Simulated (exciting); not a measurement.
Consider TiO2 (Rutile), space group P4_2/mnm.

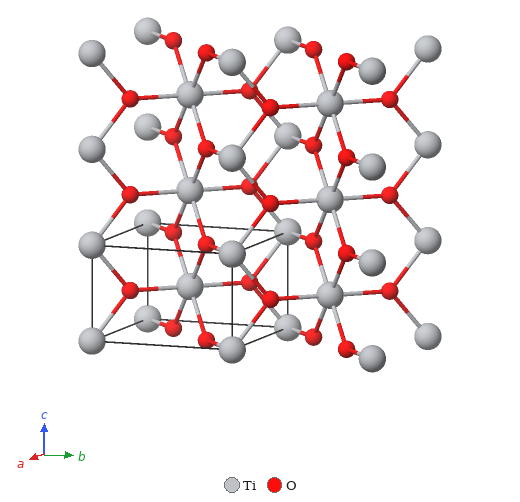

The structure (titanium light grey, oxygen red). 1×2×3 cells are drawn. Some periodic images of atoms are drawn too.

```xyz
6
Lattice="4.5922 0.0000 0.0000 0.0000 4.5922 0.0000 0.0000 0.0000 2.9574" Properties=species:S:1:pos:R:3 pbc="T T T"
Ti    2.2961    2.2961    1.4787
Ti    0.0000    0.0000    0.0000
O     3.6965    0.8957    1.4787
O     3.1918    3.1918    0.0000
O     0.8957    3.6965    1.4787
O     1.4004    1.4004    0.0000
```

Absorber: atom 1, with 4 O at 1.95 Å and 2 O at 1.98 Å (octahedral, site symmetry mmm). Method: exciting, all-electron LAPW+lo, PBE, exchange and screened direct term (singlet BSE), 3×3×5 shifted k points, 33 conduction bands, |G+q| up to 3 bohr⁻¹, full RPA screening with nempty = 58, Lorentzian half width 0.47 eV.

Question: Predict the Ti K near-edge structure at this level.

Bound core exciton? Undecided on this mesh: the first bright state (over 5 % of the brightest) lies at 0.24 eV from the Kohn–Sham onset and at 0.15 eV from the lowest bare transition of its own mesh; weaker or dark states reach down to -3.67 eV. Maxima (height): 0.4 eV (0.09), 3.2 eV (0.09), 9.7 eV (0.33), 15.7 eV (1.00), 20.3 eV (0.92) and 22.9 eV (0.76).

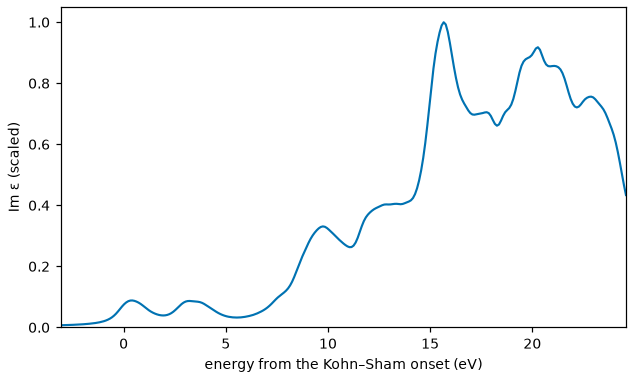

Energy from the Kohn–Sham onset, core level to the lowest empty state found on the meshes used; Im ε in relative units.

A mesh of 45 points doesn't converge binding energies, and fine structure above the first lines is partly noise of the mesh. The kernel cutoff is low for a compact core orbital, so the effect of exchange is a lower bound. The zero comes from the unshifted 4×4×5 ground-state mesh; it is exact only where the band minimum lies on that mesh. Quadrupole transitions, which feed the pre-edge, are left out. The structure is a published determination, not relaxed.

Measured cost of this study's runs, whether or not they are used above (exciting, PBE, LAPW, TiO2, 6 atoms), all on 4 MPI ranks of Arm Neoverse V2, shared host:

| run | k-mesh | empty bands | runs | wall time |
| --- | --- | --- | --- | --- |
| SCF | 4×4×5 | – | 2 | 74 to 81 s each |
| core-level BSE | 3×3×5 | 33 | 1 | 12 min |

Each time is that of one step. Some steps read the files of earlier runs, which need not all be listed here.

[Banner, clock and machine lines of the logs are left out without a mark of their own.]

[Logs are printed without paths, hosts, clocks, repeated set-up lines and the standing remarks that a program may print on its own settings, such as how far it seeks lower states.]

[Hosts, paths, dates, database ids (printed as entryN), source tags and the programs' standing remarks are cut or masked in the printed files.]
